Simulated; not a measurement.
**Energy of Al2O3 along a strain of the cell**

System: Al2O3 (R-3, 10 atoms in the cell).
Method: DFT PBE, scalar-relativistic, plane waves, PAW, PAW set soft_1, no spin polarisation.

The 6 runs differ only in the geometry, by a strain of the cell at fixed fractional positions. Against run 3, the strain is εzz = η. The structure derives from a Materials Project entry.

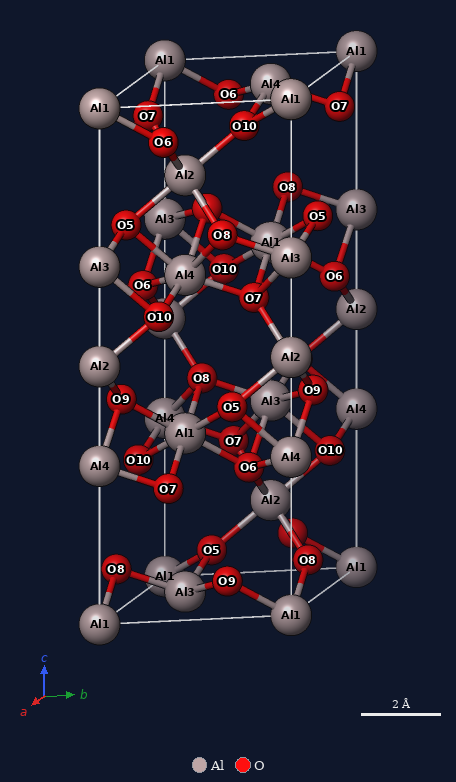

Figure 1. The structure of run 3 (ball-and-stick view of the cell 3 times as large as that of the calculation, set on its symmetry axes, seen slightly off an axis; atoms are numbered from 1 in the order of the input). An atom can appear more than once, as a periodic image.

## Input of run 3
```yaml
crystal:
  lattice:
    - [2.4729, 1.4277294807, 4.5234985771]
    - [-2.4729, 1.4277294807, 4.5234985771]
    - [0.0, -2.8554589613, 4.5234985771]
  atoms:
    - { symbol: Al, position: [0.0, 0.0, 0.0] }
    - { symbol: Al, position: [0.5, 0.5, 0.5] }
    - { symbol: Al, position: [0.6930720587, 0.6930720587, 0.6930720587] }
    - { symbol: Al, position: [0.3069279413, 0.3069279413, 0.3069279413] }
    - { symbol: O, position: [0.3962553302, 0.1076563051, 0.7204101165] }
    - { symbol: O, position: [0.8923436949, 0.2795898835, 0.6037446698] }
    - { symbol: O, position: [0.2795898835, 0.6037446698, 0.8923436949] }
    - { symbol: O, position: [0.7204101165, 0.3962553302, 0.1076563051] }
    - { symbol: O, position: [0.1076563051, 0.7204101165, 0.3962553302] }
    - { symbol: O, position: [0.6037446698, 0.8923436949, 0.2795898835] }
basis:
  ecutwfc: 520.0
kpoints:
  mp_grid: { grid: [6, 6, 6] }
hamiltonian:
  xc: pbe
  pseudopotentials: { kind: paw, paw: { folder: soft_1 } }
scf:
  occupations: { method: gaussian, width: 0.05 }
output:
  forces: true
  stress: true
  eigenvalues: true
```

Command:
```bash
dft run input.yaml --threads 2 --pin off --max-ram 4096MiB --backend cpu --events-out ev --progress --plain --runs-dir out
```

Run 2 differs from it as follows:
```diff
-    - [2.4729, 1.4277294807, 4.5234985771]
-    - [-2.4729, 1.4277294807, 4.5234985771]
-    - [0.0, -2.8554589613, 4.5234985771]
+    - [2.4729, 1.4277294807, 4.3425666667]
+    - [-2.4729, 1.4277294807, 4.3425666667]
+    - [0.0, -2.8554589613, 4.3425666667]
```

## Results, with one run withheld

```tsv
run	strain parameter η (%)	free energy per atom, from the lowest run given (meV)	pressure (GPa)	gap on the mesh (eV)
1	−7.9997	68.16	8.44	5.31
2	−3.9998	?	?	?
3	0.0000	0.00	−8.24	5.14
4	3.9999	24.09	−14.11	4.76
5	7.9997	78.89	−18.73	4.24
6	12.0003	159.59	−22.33	3.69
```

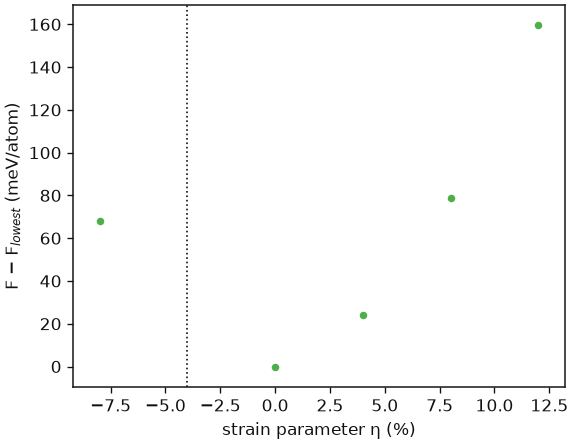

Figure 2. Free energy per atom of the runs given; the dotted line marks run 2.

Fit the runs given and predict run 2.

A cubic polynomial in the coordinate, fitted to the 5 runs given, misses them by at most 0.13 meV per atom. With x = η − 3.2000, it reads F = 16.51 + 8.5148 x + 1.0083 x² − 0.014619 x³ (meV per atom). At run 2 it gives 12.93 meV per atom, and the run itself gives 12.37. The fit has its minimum at η = −0.6928 %. The fit misses that run by 0.56 meV per atom. The gap on the mesh goes, without turning, from 5.31 eV in run 1 to 3.69 eV in run 6; run 2 has 5.26 eV. These are gaps of this functional on this mesh, which can miss the band edges; they aren't the measured gap.

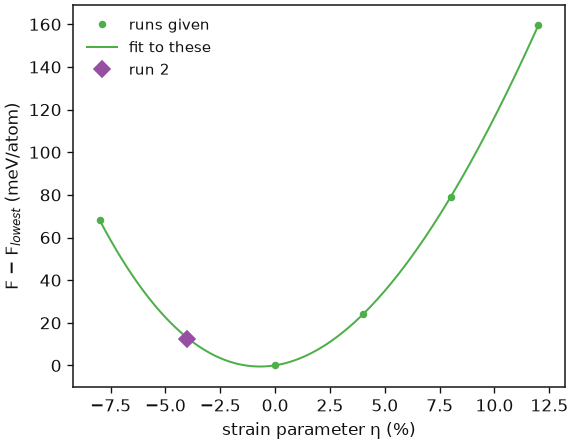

Figure 3. The fit and the withheld run.

## Output, shortened to warnings, some set-up lines, iterations and results (run 2)
```
Basis set: ecut = 520 eV, 2477 PW (Γ), exchange–correlation on 80×80×80 points (8 copies of the dense FFT grid, shifted against one another)
Symmetry: 6 space group operations
k-points: 40 of 216
Initial density: superposition of atomic densities (chi_scale 0.1, normalization cell, long waves kept (reshape's long-wave potential 0.01 eV rms))
[...]
SCF iter   1: F=—  HF=-5572.452161 eV  |F-HF|=—  |Δ(HF+E_count)|=         —  Δρ=1.23e-1  dr2=1.37e1  ethr=3.10e-3  ⟨swp⟩=7.1  Hψ=6773  notcnv=0  defer=11
SCF iter   2: F=—  HF=-5568.932569 eV  |F-HF|=—  |Δ(HF+E_count)|=    3.52e0  Δρ=4.25e-2  dr2=9.40e-1  ethr=3.10e-3  ⟨swp⟩=3.0  Hψ=3119  notcnv=0  defer=160
SCF iter   3: F=—  HF=-5568.791645 eV  |F-HF|=—  |Δ(HF+E_count)|=   1.41e-1  Δρ=2.12e-2  dr2=2.78e-1  ethr=1.96e-3  ⟨swp⟩=2.0  Hψ=1440  notcnv=0  defer=160
SCF iter   4: F=—  HF=-5568.777455 eV  |F-HF|=—  |Δ(HF+E_count)|=   1.42e-2  Δρ=1.69e-3  dr2=1.92e-3  ethr=5.79e-4  ⟨swp⟩=3.0  Hψ=2265  notcnv=0  defer=160
SCF iter   5: F=—  HF=-5568.780093 eV  |F-HF|=—  |Δ(HF+E_count)|=   2.64e-3  Δρ=3.92e-4  dr2=1.33e-4  ethr=4.00e-6  ⟨swp⟩=2.0  Hψ=2094  notcnv=0  defer=80
SCF iter   6: F=—  HF=-5568.780265 eV  |F-HF|=—  |Δ(HF+E_count)|=   1.71e-4  Δρ=7.79e-5  dr2=6.59e-6  ethr=2.78e-7  ⟨swp⟩=2.0  Hψ=1967  notcnv=0  defer=80
SCF iter   7: F=—  HF=-5568.780266 eV  |F-HF|=—  |Δ(HF+E_count)|=   1.13e-6  Δρ=1.81e-5  dr2=2.53e-7  ethr=1.37e-8  ⟨swp⟩=2.0  Hψ=2134  notcnv=0  defer=80
SCF iter   8: F=-5568.780266 eV  HF=-5568.780266 eV  |F-HF|=4.49e-9  |Δ(HF+E_count)|=   1.01e-7  Δρ=2.21e-6  dr2=3.89e-9  ethr=2.08e-10  ⟨swp⟩=13.0  Hψ=6558  notcnv=0
SCF 1 converged in 8 iterations: F = -5568.780266 eV  dr2 = 3.89e-9
SCF converged after 8 iterations
Free energy (F): -5568.780266 eV
Harris-Foulkes:  -5568.780266 eV  (|F-HF|=4.49e-9)
Internal energy: -5568.780266 eV  (E = F + TS)
E sigma→0 (E₀):  -5568.780266 eV
Fermi energy:    9.455719 eV
--- Per-component energies (eV) ---
  E_band       = 19.661694
  E_kinetic    = 1134.174827
  E_local      = -2144.775549  (includes V_loc(G=0)·N_el)
  E_nonlocal   = 350.322015
  E_hartree    = 817.929289
  E_xc         = -590.344346
  E_vxc        = -678.545310  (∫ρ·V_xc dr)
  E_paw        = -2856.615628  (= ΣΔE_a)
  E_vpaw       = -277.374876  (= ΣTr[D̂ρ^β])
  E_aug_tail   = 0.001281  (compensation charges beyond the density's cutoff)
  E_ewald      = -2279.472153
  E_smearing   = -0.000000  (= −TS)
  E_closure    = 0.000000  (closes the sum)
  Σ components = -5568.780266   (vs F -5568.780266, Δ=0.00e0)
--- Forces (eV/Å), atoms counted from 1 ---
  atom   1  Al     0.00000000     0.00000000     0.00000000
  atom   2  Al     0.00000000    -0.00000000    -0.00000000
  atom   3  Al     0.00000000     0.00000000     0.57393279
  atom   4  Al    -0.00000000    -0.00000000    -0.57393279
  atom   5  O     -0.04804356     0.12348467     0.22661438
  atom   6  O     -0.13096264     0.02013539    -0.22661438
  atom   7  O      0.08291908     0.10334928    -0.22661438
  atom   8  O     -0.08291908    -0.10334928     0.22661438
  atom   9  O      0.13096264    -0.02013539     0.22661438
  atom  10  O      0.04804356    -0.12348467    -0.22661438
  max |Σ_I F_I| component: 5.55e-17 eV/Å
--- Stress (GPa, compression-positive) ---
       -8.123524      -0.000004       0.000000
        0.000004      -8.123524       0.000000
        0.000000       0.000000      13.711050
  P = ⅓ Tr σ = -0.8453 GPa (-8.453 kbar)
```

Cost: 6 timed runs behind this (PBE single point; inputs of 10 atoms) needed 10 to 11 s of wall time each (median 11 s), on 2 threads of Arm Neoverse N1. The hosts were shared, so the times are rough. The program was a development build.
